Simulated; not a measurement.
## BaTiO3: second-harmonic generation and kin

Aim: the second-order susceptibility of BaTiO3, which has no centre of inversion. The cell comes from an older database entry, whose edges can differ from later determinations, mostly by under a per cent.

Main program and level: unnamed code; DFT, PBE, plane-wave PAW, default files, scalar-relativistic, independent-particle optical response without local fields.

The database entry behind the starting cell differs from later determinations by our own check (c/a about 0.6 % short), so it need not match the best structure at ambient conditions.

**1. The starting structure**

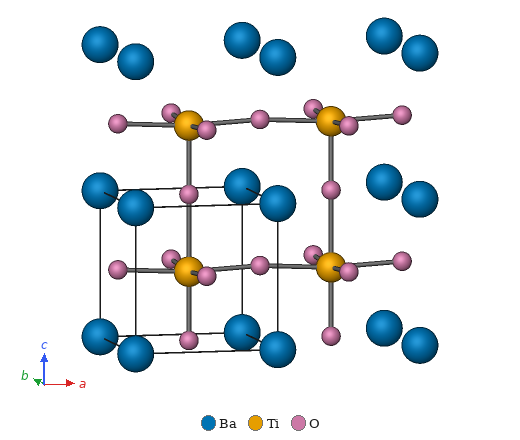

Start, viewed slightly off an axis; barium blue, titanium orange, oxygen pink. 2×1×2 cells are drawn. Some periodic images of atoms are drawn too.

**2. Ground state and bands**

First the ground state: is it a metal or has it a gap?

This step: DFT, PBE, plane-wave PAW, default files, scalar-relativistic, ground state.

input.yaml reads:

```yaml
crystal:
  lattice:
    - [3.9998, 0.0, 0.0]
    - [0.0, 3.9998, 0.0]
    - [0.0, 0.0, 4.018]
  atoms:
    - { symbol: Ba, position: [0.0, 0.0, 0.0] }
    - { symbol: Ti, position: [0.5, 0.5, 0.49] }
    - { symbol: O, position: [0.0, 0.5, 0.517] }
    - { symbol: O, position: [0.5, 0.0, 0.517] }
    - { symbol: O, position: [0.5, 0.5, 0.019] }
kpoints:
  mp_grid: { grid: [6, 6, 6] }
  band_path:
    path:
      - [[0.0, 0.0, 0.0], [0.0, 0.5, 0.0], [0.5, 0.5, 0.0], [0.0, 0.0, 0.0], [0.0, 0.0, 0.5], [0.0, 0.5, 0.5], [0.5, 0.5, 0.5], [0.0, 0.0, 0.5]]
      - [[0.0, 0.5, 0.0], [0.0, 0.5, 0.5]]
      - [[0.5, 0.5, 0.0], [0.5, 0.5, 0.5]]
    npoints: 6
scf:
  occupations: { method: fermi_dirac, width: 0.05 }
  n_extra_bands: 9
hamiltonian:
  xc: pbe
  pseudopotentials: { kind: paw }
output:
  forces: true
  stress: true
  populations: true
  write_bands: true
  write_density: true
  write_potential: true
  elf: true
  volumetric_format: npy
```

Run with:

```console
> dft run input.yaml --threads 4 --pin off --max-ram 8192MiB --backend cpu --events-out ev --progress --plain --runs-dir out
```

Numbers of over 12 decimals in the logs are rounded to 6 here.

Log:

```text
[...]
Crystal: 5 atoms, lattice volume = 64.282 Å³
Basis set: ecut = 420 eV, 1237 PW (Γ), exchange–correlation on 54×54×54 points (8 copies of the dense FFT grid, shifted against one another)
Bands: 29, of which v1, the nominal top of the filled ones, is band 20 counted from 1 (19 counted from 0)
[...]
Space group: P4mm (ITA 99), of the structure as read, at distance tolerance 4.0e-5 Å
k-points: 40 of 216 (time reversal used)
[...]
preconditioner: auto → Resta (q_TF=auto, 2.521 Å⁻¹)  ε∞=4.7  [insulator: Δε(μ)=1.818 eV  Ē_g=13.608 eV  σ=0.050 eV  W_gap=1.00  n_scr=18 (ndim 8)  ℏωp=26.2 eV  f_vac=0.000  D(μ)=0.00/eV (n_scr^D=0)  ε∞_Penn≈4.7]
[...]
SCF 1 converged in 6 iterations: F = -10159.577571 eV  dr2 = 5.16e-9
[...]
SCF converged after 6 iterations
Free energy (F): -10159.577571 eV
[...]
Fermi energy:    11.240579 eV
[...]
```

Wall time 2.2 s (4 threads of Intel Xeon Platinum 8559C (Emerald Rapids), shared host); peak memory 0.65 GiB.

Numbers from this step:

* free energy: -10159.5776 eV
* Fermi energy: 11.24 eV
* gap by band count: 1.836 eV
* electrons: 40
* symmetry operations: 8
* pressure: 2.428 GPa
* volume: 64.28 Å³
* gap on the path: 1.836 eV
* least direct gap on the path: 2.088 eV

There is a gap, 1.84 eV on the path. The cell is left with a pressure of 2.4 GPa and forces up to 0.31 eV/Å, as it stands unrelaxed at this level.

**3. Spectrum**

The spectrum is a sum over vertical transitions between filled and empty bands at the fixed density, so many empty bands are needed.

This step: DFT, PBE, plane-wave PAW, default files, scalar-relativistic, independent-particle optical response without local fields.

input.yaml, the sections that differ from step 2:

```yaml
kpoints:
  mp_grid: { grid: [6, 6, 6] }
scf:
  occupations: { method: fixed }
output:
  optics:
    e_range: [0, 20]
    de: 0.05
    sigma: 0.15
    nscf_kmesh: { grid: [6, 6, 6] }
    bands: { spectra_wanted_up_to: 20 }
# crystal, hamiltonian: as in step 2
```

Log:

```text
[...]
Crystal: 5 atoms, lattice volume = 64.282 Å³
Basis set: ecut = 420 eV, 1237 PW (Γ)
Bands: 25, of which v1, the nominal top of the filled ones, is band 20 counted from 1 (19 counted from 0)
Symmetry: 8 space group operations
[...]
k-points: 40 of 216 (time reversal used)
[...]
SCF iter   1: F=—  HF=-10159.577783 eV  |F-HF|=—  |Δ(HF+E_count)|=         —  Δρ=1.57e-3  dr2=9.48e-4  ethr=1.77e-3  ⟨swp⟩=4.3  Hψ=4219  notcnv=0  defer=74
[...]
SCF iter  10: F=-10159.578205 eV  HF=-10159.578205 eV  |F-HF|=3.64e-12  |Δ(HF+E_count)|=  1.82e-11  Δρ=4.47e-8  dr2=1.72e-12  ethr=1.00e-12  ⟨swp⟩=9.5  Hψ=4334  notcnv=0
SCF 1 converged in 10 iterations: F = -10159.578205 eV  dr2 = 1.72e-12
[...]
NSCF: frozen V_eff on 40 k-points
output.optics: what the bands over the 56 summed would add to eps1, eps2 and the energy-loss function is held between a lower and an upper bound (7 Lanczos steps). eps1, eps2 and their loss function (loss_summed_bands) are given on every row as the summed bands alone make them. Along an axis, on a row where the two bounds hold the loss function to about 1 % of the greater of itself and 0.5 % of |1/eps|, its cell (loss_completed) is given, with the completed eps1 and eps2 that it is formed of (a cell that is left empty reads nan in the table and null in the record). The two bounds hold it so along every axis on all 401 rows up to 20.000 eV. [rest of the remark cut]
SCF converged after 10 iterations
Free energy (F): -10159.578205 eV
[...]
Internal energy: -10159.578205 eV  (E = F + TS)
E sigma→0 (E₀):  -10159.578205 eV
Fermi energy:    10.302115 eV
[...]
--- Band table (eV; the first three rows and the last of 40) ---
  k-point 0: bands = [... 16 lower, 9.1493, 10.0358, 10.0502, 10.0502, 12.1378, 12.3488, 12.3488, 14.3317, ... 1 higher]
  k-point 1: bands = [... 16 lower, 8.9394, 9.4846, 9.9331, 9.9331, 12.1687, 12.7845, 12.7845, 14.3308, ... 1 higher]
  k-point 2: bands = [... 16 lower, 8.5743, 8.7124, 9.7283, 9.7283, 12.2322, 13.5422, 13.5422, 14.3312, ... 1 higher]
  k-point 39: bands = [... 16 lower, 7.9500, 10.2186, 10.2186, 10.3021, 14.5080, 14.5080, 14.5099, 16.9427, ... 1 higher]
```

It took 19 s on 4 threads; peak memory 1.3 GiB; 73 s of CPU time.

Numbers from this step:

| Property | Result |
| --- | --- |
| electronic dielectric constant ε∞, mean over x, y and z (by symmetry where fewer were run) | 6.612 |
| absorption onset, first axis (α over 10⁴ cm⁻¹, or the direct gap if that lies higher) | 2.092 eV |
| main peak of Im epsilon, first axis | 4.147 eV |
| centre of weight of the strongest loss peak in the window | 13.37 eV |
| photocurrent from vertical transitions in a film 500 nm thick on a perfect mirror (two passes), AM1.5G, no front reflection, all carriers collected | 12.17 mA/cm² |
| least direct gap on the mesh | 2.088 eV |
| bands summed | 56 |
| spectra valid up to | 26.77 eV |
| program's estimate of the k-sum error in Im epsilon | 0.09 % |
| electrons in the f-sum | 26.47 |

The Im ε has structure finer than the step of the table below, so its rows give means over 2 eV, whole bins alone (the curve runs from 0 to 20 eV). Peaks (eV: height): E ∥ x or y 4.2: 9.58, 7.0: 4.70, 8.8: 5.31, 19.0: 5.04; E ∥ z 4.2: 10.1, 8.8: 5.31, 19.0: 4.92.

Table of Im ε by photon energy; means over each step:

```csv
photon energy (eV),E ∥ x or y,E ∥ z
2,1.06,0.462
4,6.44,6.45
6,3.32,3.65
8,4.35,4.59
10,4.21,4.23
12,2.31,2.31
14,0.759,0.742
16,1.29,1.24
18,3.73,3.71
```

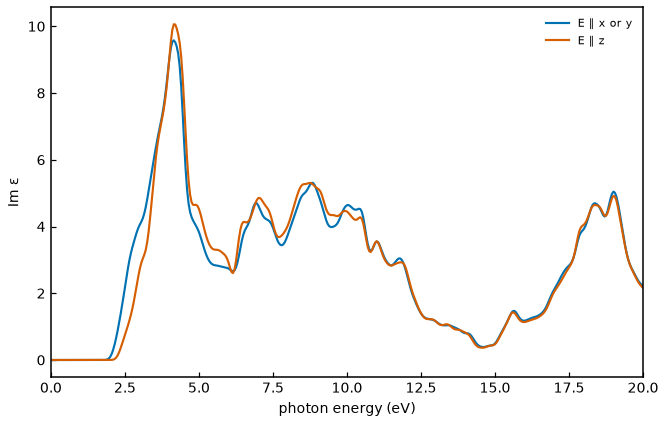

Im ε against photon energy.

**4. Second-order susceptibility**

Perturbation theory gives the static χ(2) as a third derivative of the energy, with local fields and without empty bands; it vanishes with a centre of inversion.

This step: DFT, PBE, plane-wave PAW, default files, scalar-relativistic, static second-order response by perturbation theory.

Changes to input.yaml since step 3:

```diff
@@ -18,8 +18,3 @@
   pseudopotentials: { kind: paw }
-output:
-  optics:
-    e_range: [0, 20]
-    de: 0.05
-    sigma: 0.15
-    nscf_kmesh: { grid: [6, 6, 6] }
-    bands: { spectra_wanted_up_to: 20 }
+dielectric:
+  raman: true
```

Log:

```text
[...]
Crystal: 5 atoms, lattice volume = 64.282 Å³
Basis set: ecut = 420 eV, 1237 PW (Γ), exchange–correlation on 54×54×54 points (8 copies of the dense FFT grid, shifted against one another)
Bands: 25, of which v1, the nominal top of the filled ones, is band 20 counted from 1 (19 counted from 0)
[...]
k-points: 80 of 216 (irreducible under 2 space group operations, time reversal used)
[...]
SCF 1 converged in 9 iterations: F = -10159.577571 eV  dr2 = 4.32e-11
[...]
DFPT response loops at Γ: preconditioner auto → none (the input reference at scf.mixing.eps_inf says where Resta's filter doesn't serve); β = 0.50; Broyden in place of MSR1
[...]
Bands: 21, of which v1, the nominal top of the filled ones, is band 20 counted from 1 (19 counted from 0)
k-points: 40 of 512 (time reversal used)
[...]
SCF 1 converged in 8 iterations: F = -10159.573147 eV  dr2 = 1.09e-11
[...]
SCF converged after 9 iterations
Free energy (F): -10159.577571 eV
[...]
Fermi energy:    10.302041 eV
[...]
ε∞ (high-frequency dielectric tensor):
[...]
solved inside a basis spanned on kpoints, on 8×8×8 k-points: ε∞ is read to err by 2.1e-2, Z* by 2.7e-2 e (field_mesh: kpoints solves on kpoints); Z* is corrected for what the basis lacks
[...]
```

Elapsed: 71 s, on 4 threads; peak memory 1.6 GiB; 4.5 min of CPU time.

Read-outs, printed or worked out from the files:

* largest chi(2) component at low energy: 43.57 pm/V

Static second-order susceptibility; symmetry ties some of these components together. Chi2, by row:

```csv
component,χ(2) (pm/V),d (pm/V)
xxz,18.05,9.03
yyz,18.05,9.03
zzz,43.57,21.79
```

**5. Results**

```yaml
gap_on_the_path: 1.84 eV
least_direct_gap_on_the_path: 2.09 eV
electronic_dielectric_constant_eps_infinity_mean_over_x_y_and_z_by_symmetry_where_fewer_were_run_independent_particles: 6.61
absorption_onset_first_axis_alpha_over_1e4_cm_minus1_or_the_direct_gap_if_that_lies_higher: 2.09 eV
main_peak_of_im_epsilon_first_axis: 4.15 eV
centre_of_weight_of_the_strongest_loss_peak_in_the_window_first_axis: 13.4 eV
photocurrent_from_vertical_transitions_in_a_film_500_nm_thick_on_a_perfect_mirror_two_passes_am1p5g_no_front_reflection_all_carriers_collected: 12.2 mA/cm²
largest_chi_2_component_at_low_energy_second_order_susceptibility: 43.6 pm/V
```

In words: The largest component at low energy is 43.6 pm/V. In the base spectrum excitons and phonon-assisted transitions are missing, and so are local fields; PBE gaps are as a rule too small, which pulls the onset down and ε∞ up. In the base run ε includes the program's bounded estimate of what the bands above those summed add. Spin-orbit coupling is left out although heavy atoms are present.

[Logs are printed without paths, hosts, clocks, repeated set-up lines and the standing remarks that a program may print on its own settings, such as how far it seeks lower states.]

[Hosts, paths, dates, database ids (printed as entryN), source tags and the programs' standing remarks are cut or masked in the printed files.]
